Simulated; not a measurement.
# GaN: phonons at three volumes

GaN, cubic, space group F4̄3m (No. 216); a = 4.455 Å. Phonons computed with LDA in the unnamed code at this volume V and at 0.97 and 1.03 V.

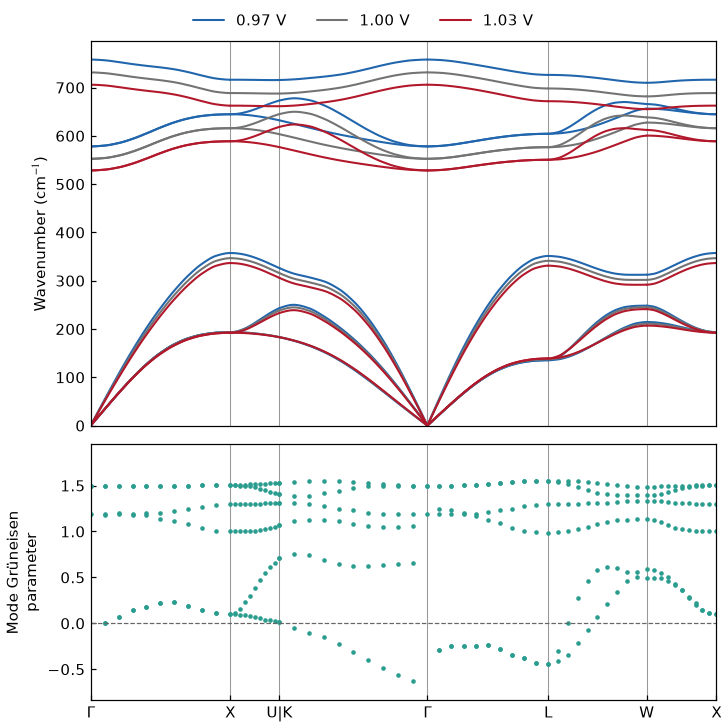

From 97 to 103 % of the volume the highest frequency goes from 758 cm⁻¹ to 706 cm⁻¹. Not every branch softens on expansion: branch 1 between Γ and L, about 50 % of the way from Γ hardens. The lower panel gives the mode Grüneisen parameters, −d ln ω / d ln V, one dot for each branch and wavevector. Their median on this path is 1.19. The lowest, −0.6, is negative: that mode hardens when the crystal expands.

Measured cost of this study's runs, whether or not they are used above (unnamed code, LDA, GaN, 2 atoms, cutoff 420 eV), all on 4 threads of Intel Xeon Platinum 8488C (Sapphire Rapids), shared host:

| run | k-mesh | q-mesh | runs | wall time |
| --- | --- | --- | --- | --- |
| SCF | 8×8×8 | – | 1 | 0.43 s |
| cell relaxation | 10×10×10 | – | 1 | 4.6 s |
| cell relaxation | 12×12×12 | – | 1 | 1.4 s |
| DFPT phonons and Raman tensors | 12×12×12 | – | 1 | 56 s |
| DFPT phonons | 12×12×12 | 4×4×4 | 3 | 1.9 to 2.4 min each |
| SCF | 12×12×12 | – | 2 | 0.77 to 0.78 s each |
